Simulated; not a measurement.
# How the atoms sit in Na₂CdCl₄

Na₂CdCl₄ (space group Pbam, No. 55); a = 7.085 Å, b = 12.186 Å and c = 3.988 Å. This is the relaxed structure, by PBE.

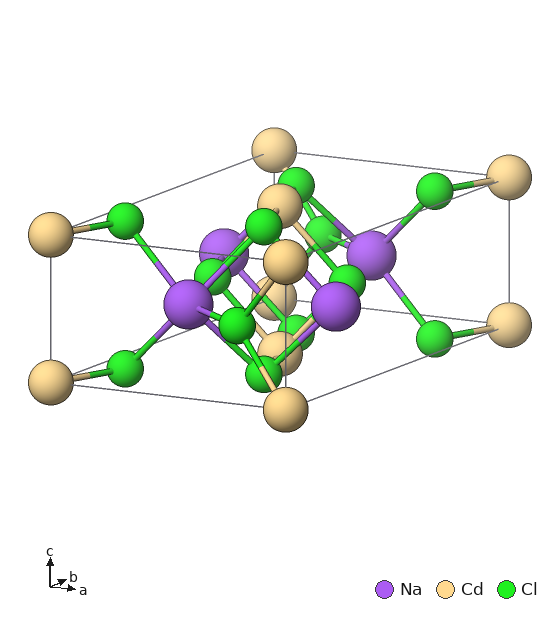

The picture shows more atoms than one cell owns: a corner is shared by eight cells, an edge by four and a face by two. That gives:

| element | place | drawn | share of each | atoms |
| --- | --- | --- | --- | --- |
| Na | inside | 4 | 1 | 4 |
| Cd | at a corner | 8 | 1/8 | 1 |
| Cd | on a face | 2 | 1/2 | 1 |
| Cl | on a face | 8 | 1/2 | 4 |
| Cl | inside | 4 | 1 | 4 |

So the cell holds 4 Na, 2 Cd and 8 Cl, which is two formula units of Na₂CdCl₄.

Its volume is 344.30 Å³ and the atoms in it weigh 600.39 u, so the density is 600.39 × 1.6605 / 344.30 = 2.90 g/cm³.

The run says nothing on whether this crystal structure is the stable one.

Run time: 3.6 min on 1 thread of AMD EPYC 7R43 (Zen 3), shared host (cell relaxation, PBE, Na2CdCl4, 14 atoms, k-mesh 4×3×7, cutoff 420 eV).
